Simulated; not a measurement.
# SiPHCl (quartet): one geometry, many settings at a displaced geometry (v1)

Aim: run SiPHCl (quartet) at one geometry under a spread of methods and options, and see what each costs and gives.

Program: an electronic-structure code, Gaussian basis. Level of theory: the settings change from run to run. These are calculated values, not measurements.

26 further runs of the same task are left out: 6 for a known fault of the program, 7 that didn't finish, 13 set aside as unsound or not needed.

### 1 The system

The geometry is a PBE0/def2-TZVP stationary point (not a proven minimum) with its atoms shifted at random (size 0.040 Å).

4 atoms, charge 0, spin multiplicity 4.

Atoms are counted from 1 here; the program's logs count them from 0.

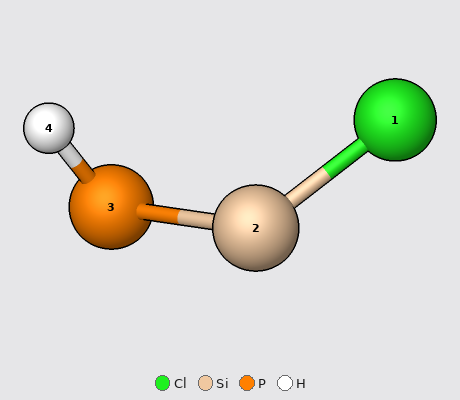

The structure; chlorine green, silicon light orange, phosphorus orange, hydrogen white; atoms are numbered from 1 in the order of the file.

### 2 CCSD on UHF/6-31G*

in.yaml

```yaml
crystal:
  periodic: [false, false, false]
  atoms:
    - {symbol: Cl, position_ang: [0.003088, -0.381777, 1.724375]}
    - {symbol: Si, position_ang: [0.003835, 0.825225, 0.046192]}
    - {symbol: P, position_ang: [-0.047938, -0.297734, -1.945661]}
    - {symbol: H, position_ang: [1.257637, -0.416446, -2.150106]}
basis:
  gaussian: {orbitals: "6-31G*", fitting: {mean_field: def2-universal-jkfit}}
magnetization: {spin_polarized: true, initial_magnetization: 3}
hamiltonian: {pseudopotentials: {relativity: scalar}}
correlation: {method: ccsd, electrons: valence}
accuracy: high
scf: {omitted_lower_state_checks: [cluster_reference]}
output: {forces: true}
```

Launch:

```bash
$ dft run in.yaml --threads 1 --pin off --events-out ev --progress --plain --max-ram 2393MiB
```

The program printed:

```text
Functional definition: HF
  name "HF"
  cite "Fock, Z. Phys. 61, 126 (1930) doi:10.1007/BF01340294"
  parent pbe
  exchange = exact_x
  correlation = 0
these checks for a lower state are left out or cut short: cluster_reference
402 factors; integrals over basis functions are off by at most 8.0e-2 eV
mean field evaluation 1: about -29718.3197 eV, gradient 9.8e0 eV
mean field evaluation 2: about -29719.4355 eV, gradient 4.0e0 eV
mean field evaluation 4: about -29719.7643 eV, gradient 8.5e-1 eV
mean field evaluation 8: about -29719.8045 eV, gradient 3.0e-5 eV
mean field -29719.80445470 eV, -1092.1826689033 hartree, gradient 1.3e-8 eV, S^2 3.775241; 0 other end points of the search recorded, 0 dependent functions left out
15 core orbitals not correlated: weight in the atoms' cores, before any rotation towards them, 1.000 or more for the frozen orbitals, at most 0.000 for the correlated occupied ones
reference -29719.80445470 eV, -1092.1826689033 hartree; 10, 7 occupied and 34, 37 virtual orbitals, 402 factors
second order -7.13248428 eV of doubles, -0.00000000 eV of singles
cycle   1  -7.90332259 eV  change   -7.7e-1 eV  update   8.0e-2
cycle   2  -8.20163833 eV  change   -3.0e-1 eV  update   3.2e-2
cycle   3  -8.25557290 eV  change   -5.4e-2 eV  update   1.7e-2
cycle   4  -8.25486690 eV  change    7.1e-4 eV  update   8.5e-3
cycle   5  -8.25587392 eV  change   -1.0e-3 eV  update   4.3e-3
cycle   6  -8.25748860 eV  change   -1.6e-3 eV  update   2.1e-3
cycle   7  -8.25793706 eV  change   -4.5e-4 eV  update   1.0e-3
cycle   8  -8.25815987 eV  change   -2.2e-4 eV  update   4.9e-4
cycle   9  -8.25812892 eV  change    3.1e-5 eV  update   2.8e-4
cycle  10  -8.25810612 eV  change    2.3e-5 eV  update   1.5e-4
cycle  11  -8.25814771 eV  change   -4.2e-5 eV  update   7.3e-5
cycle  12  -8.25812652 eV  change    2.1e-5 eV  update   3.0e-5
cycle  13  -8.25811719 eV  change    9.3e-6 eV  update   1.4e-5
cycle  14  -8.25810714 eV  change    1.0e-5 eV  update   6.6e-6
cycle  15  -8.25810635 eV  change    7.9e-7 eV  update   2.6e-6
cycle  16  -8.25810719 eV  change   -8.3e-7 eV  update   1.1e-6
cycle  17  -8.25810773 eV  change   -5.4e-7 eV  update   5.4e-7
cycle  18  -8.25810765 eV  change    8.4e-8 eV  update   2.9e-7
cycle  19  -8.25810757 eV  change    7.9e-8 eV  update   1.6e-7
cycle  20  -8.25810754 eV  change    2.5e-8 eV  update   7.9e-8
cycle  21  -8.25810751 eV  change    3.3e-8 eV  update   4.6e-8
cycle  22  -8.25810750 eV  change    9.8e-9 eV  update   3.1e-8
cycle  23  -8.25810737 eV  change    1.3e-7 eV  update   8.0e-8
cycle  24  -8.25810735 eV  change    2.1e-8 eV  update   2.8e-8
cycle  25  -8.25810735 eV  change    4.2e-9 eV  update   1.2e-8
cycle  26  -8.25810735 eV  change   -1.8e-9 eV  update   7.1e-9
cycle  27  -8.25810735 eV  change   -1.6e-9 eV  update   3.8e-9
cycle  28  -8.25810735 eV  change  -1.9e-11 eV  update   1.9e-9
the calculation of the forces begins
Total energy: -29728.06256205 eV, -1092.4861487509 hartree
Relativity: scalar
Atom 0 at     0.003088    -0.381777     1.724375 Å, force    -0.023895    -0.169518     0.164197 eV/Å
Atom 1 at     0.003835     0.825225     0.046192 Å, force     0.096575     0.322605     0.023911 eV/Å
Atom 2 at    -0.047938    -0.297734    -1.945661 Å, force    -2.845764     0.020624     0.173335 eV/Å
Atom 3 at     1.257637    -0.416446    -2.150106 Å, force     2.773084    -0.173711    -0.361444 eV/Å
Dipole moment:     0.156522     0.127622    -0.368906 e Å
Checks for a lower state left out: cluster_reference
```

It took 8 s on 1 thread of Arm Neoverse V2, shared host.

From the report: ⟨S²⟩ of the determinant 3.775 (pure quartet: 3.75); correlation -8.2581 eV; T1 0.021; largest double amplitude 0.03.

### 3 MP2 on ROHF/cc-pVDZ

in.yaml

```yaml
crystal:
  periodic: [false, false, false]
  atoms:
    - {symbol: Cl, position_ang: [0.003088, -0.381777, 1.724375]}
    - {symbol: Si, position_ang: [0.003835, 0.825225, 0.046192]}
    - {symbol: P, position_ang: [-0.047938, -0.297734, -1.945661]}
    - {symbol: H, position_ang: [1.257637, -0.416446, -2.150106]}
basis:
  gaussian: {orbitals: cc-pVDZ}
magnetization: {spin_polarized: false, initial_magnetization: 3}
correlation: {method: mp2, electrons: outside_noble_gas}
```

The command is unchanged.

The program printed:

```text
Functional definition: HF
  name "HF"
  cite "Fock, Z. Phys. 61, 126 (1930) doi:10.1007/BF01340294"
  parent pbe
  exchange = exact_x
  correlation = 0
615 factors; integrals over basis functions are off by at most 1.0e-3 eV
mean field evaluation 1: about -29651.2606 eV, gradient 1.2e1 eV
mean field evaluation 2: about -29651.2677 eV, gradient 1.2e1 eV
mean field evaluation 4: about -29652.4136 eV, gradient 2.1e0 eV
mean field evaluation 8: about -29652.5289 eV, gradient 1.1e-1 eV
mean field -29652.52914927 eV, -1089.7103470294 hartree, gradient 3.1e-6 eV, S^2 3.750000; 0 other end points of the search recorded, 0 dependent functions left out
mean field evaluation 16: about -29652.5771 eV, gradient 2.1e0 eV
15 core orbitals not correlated: weight in the atoms' cores, before any rotation towards them, 1.000 or more for the frozen orbitals, at most 0.000 for the correlated occupied ones
reference -29652.52914927 eV, -1089.7103470294 hartree; 10, 7 occupied and 34, 37 virtual orbitals, 615 factors
second order -7.91330036 eV of doubles, -0.10412482 eV of singles
Total energy: -29660.54657445 eV, -1090.0049819704 hartree
```

It took 0.96 s on 1 thread of Arm Neoverse V2, shared host.

### 4 CCSDT(Q)/6-31G

Edit in.yaml of step 3 so:

```diff
@@ -8,4 +8,5 @@
 basis:
-  gaussian: {orbitals: cc-pVDZ}
+  gaussian: {orbitals: 6-31G}
 magnetization: {spin_polarized: false, initial_magnetization: 3}
-correlation: {method: mp2, electrons: outside_noble_gas}
+hamiltonian: {xc: {name: r2SCAN}}
+correlation: {method: ccsdt_q, electrons: outside_noble_gas}
```

Launched as before.

The program printed:

```text
Functional definition: r2SCAN
  name "r2SCAN"
  cite "Furness, Kaplan, Ning, Perdew & Sun, J. Phys. Chem. Lett. 11, 8208 (2020) doi:10.1021/acs.jpclett.0c02405"
  cite "Furness, Kaplan, Ning, Perdew & Sun, J. Phys. Chem. Lett. 11, 9248 (2020) doi:10.1021/acs.jpclett.0c03077"
  parent r2scan
  parameter k0 = 0.174
  parameter k1 = 0.065
  parameter a1 = 4.9479
  exchange = r2scan_x(k0 = k0, k1 = k1, a1 = a1)
  correlation = r2scan_c
839 factors; integrals over basis functions are off by at most 7.8e-8 eV
mean field evaluation 1: about -29697.2202 eV, gradient 7.8e0 eV
mean field evaluation 2: about -29697.2173 eV, gradient 7.8e0 eV
mean field evaluation 4: about -29697.4334 eV, gradient 2.8e0 eV
mean field evaluation 8: about -29697.4766 eV, gradient 1.1e-1 eV
mean field evaluation 16: about -29697.4767 eV, gradient 2.9e-6 eV
mean field -29697.47670533 eV, -1091.3621392484 hartree, gradient 3.0e-6 eV, S^2 3.750000; 0 other end points of the search recorded, 0 dependent functions left out
15 core orbitals not correlated: weight in the atoms' cores, before any rotation towards them, 1.000 or more for the frozen orbitals, at most 0.000 for the correlated occupied ones
reference -29648.18440218 eV, -1089.5506805191 hartree; 10, 7 occupied and 16, 19 virtual orbitals, 839 factors
second order -3.21331277 eV of doubles, -0.30556575 eV of singles
cycle   1  -3.77807017 eV  change   -2.7e-1 eV  update   8.4e-2
cycle   2  -3.98774664 eV  change   -2.1e-1 eV  update   4.2e-2
cycle   3  -4.11733637 eV  change   -1.3e-1 eV  update   1.6e-2
cycle   4  -4.12437755 eV  change   -7.0e-3 eV  update   5.9e-3
cycle   5  -4.12433834 eV  change    3.9e-5 eV  update   3.3e-3
cycle   6  -4.12434720 eV  change   -8.9e-6 eV  update   1.3e-3
cycle   7  -4.12468210 eV  change   -3.3e-4 eV  update   6.5e-4
cycle   8  -4.12482723 eV  change   -1.5e-4 eV  update   3.0e-4
cycle   9  -4.12480902 eV  change    1.8e-5 eV  update   1.5e-4
cycle  10  -4.12478297 eV  change    2.6e-5 eV  update   7.1e-5
cycle  11  -4.12479900 eV  change   -1.6e-5 eV  update   3.8e-5
cycle  12  -4.12477757 eV  change    2.1e-5 eV  update   2.3e-5
cycle  13  -4.12478574 eV  change   -8.2e-6 eV  update   1.1e-5
cycle  14  -4.12478963 eV  change   -3.9e-6 eV  update   6.1e-6
cycle  15  -4.12479143 eV  change   -1.8e-6 eV  update   3.6e-6
cycle  16  -4.12479309 eV  change   -1.7e-6 eV  update   2.2e-6
cycle  17  -4.12479292 eV  change    1.7e-7 eV  update   1.2e-6
perturbative correction -0.00505043 eV, -0.0001855997 hartree
Total energy: -29652.31424553 eV, -1089.7024494627 hartree
```

It took 16 s on 1 thread of Arm Neoverse V2, shared host; peak memory 0.3 GiB.

From the report: correlation -4.1298 eV; T1 0.020; largest double amplitude 0.04. The orbitals are Kohn-Sham ones, so correlation energy and T1 don't compare with those on Hartree-Fock orbitals.

### 5 CASCI(5,4)/6-31G

Edit in.yaml of step 4 so:

```diff
@@ -10,3 +10,3 @@
 magnetization: {spin_polarized: false, initial_magnetization: 3}
-hamiltonian: {xc: {name: r2SCAN}}
-correlation: {method: ccsdt_q, electrons: outside_noble_gas}
+correlation: {active_space: {window: {electrons: 5, orbitals: 4}, fixed_orbitals: true}}
+scf: {lower_state_search: light}
```

Launched as before.

The program printed:

```text
Functional definition: HF
  name "HF"
  cite "Fock, Z. Phys. 61, 126 (1930) doi:10.1007/BF01340294"
  parent pbe
  exchange = exact_x
  correlation = 0
452 factors; integrals over basis functions are off by at most 2.0e-4 eV
mean field evaluation 1: about -29647.4493 eV, gradient 1.1e1 eV
mean field evaluation 2: about -29647.4548 eV, gradient 1.1e1 eV
mean field evaluation 4: about -29648.5298 eV, gradient 1.7e0 eV
mean field evaluation 8: about -29648.6139 eV, gradient 8.9e-2 eV
mean field -29648.61407370 eV, -1089.5664706559 hartree, gradient 2.6e-6 eV, S^2 3.750000; 0 other end points of the search recorded, 0 dependent functions left out
reference -29648.61407370 eV, -1089.5664706559 hartree; 25, 22 occupied and 16, 19 virtual orbitals, 452 factors
state -29648.61407370 eV, -1089.5664706559 hartree
Total energy: -29648.61407370 eV, -1089.5664706559 hartree
```

Run time: 0.33 s. Hardware: 1 thread of Arm Neoverse V2, shared host.

From the report: 4 determinants; active occupations 2.00, 1.00, 1.00, 1.00. With so small a space the active step adds no correlation: the energy is the mean field's.

### 6 HF/cc-pVDZ

in.yaml

```yaml
crystal:
  periodic: [false, false, false]
  atoms:
    - {symbol: Cl, position_ang: [0.003088, -0.381777, 1.724375]}
    - {symbol: Si, position_ang: [0.003835, 0.825225, 0.046192]}
    - {symbol: P, position_ang: [-0.047938, -0.297734, -1.945661]}
    - {symbol: H, position_ang: [1.257637, -0.416446, -2.150106]}
basis:
  gaussian: {orbitals: cc-pVDZ, fitting: {mean_field: def2-universal-jkfit}}
magnetization: {spin_polarized: true, initial_magnetization: 3}
hamiltonian: {xc: hf}
output: {forces: true, orbitals: {seedname: orbitals}}
```

Same command.

The program printed:

```text
Functional definition: HF
  name "HF"
  cite "Fock, Z. Phys. 61, 126 (1930) doi:10.1007/BF01340294"
  parent pbe
  exchange = exact_x
  correlation = 0
402 factors; integrals over basis functions are off by at most 3.3e-1 eV
mean field evaluation 1: about -29651.2667 eV, gradient 9.6e0 eV
mean field evaluation 2: about -29652.3423 eV, gradient 4.0e0 eV
mean field evaluation 4: about -29652.6678 eV, gradient 8.4e-1 eV
mean field evaluation 8: about -29652.7093 eV, gradient 2.1e-5 eV
mean field -29652.70932400 eV, -1089.7169683286 hartree, gradient 2.1e-5 eV, S^2 3.775505; 0 other end points of the search recorded, 0 dependent functions left out
the calculation of the forces begins
reference -29652.70932400 eV, -1089.7169683286 hartree; 25, 22 occupied and 34, 37 virtual orbitals, 402 factors
Total energy: -29652.70932400 eV, -1089.7169683286 hartree
Atom 0 at     0.003088    -0.381777     1.724375 Å, force    -0.008556    -0.379958     0.532087 eV/Å
Atom 1 at     0.003835     0.825225     0.046192 Å, force     0.094371     0.550597    -0.227504 eV/Å
Atom 2 at    -0.047938    -0.297734    -1.945661 Å, force    -2.743291    -0.003742     0.003410 eV/Å
Atom 3 at     1.257637    -0.416446    -2.150106 Å, force     2.657476    -0.166897    -0.307993 eV/Å
Dipole moment:     0.150903     0.201312    -0.315670 e Å
```

It took 0.51 s on 1 thread of Arm Neoverse V2, shared host.

From the report: ⟨S²⟩ of the determinant 3.776 (pure quartet: 3.75).

(Part 1 of 2 ends here.)
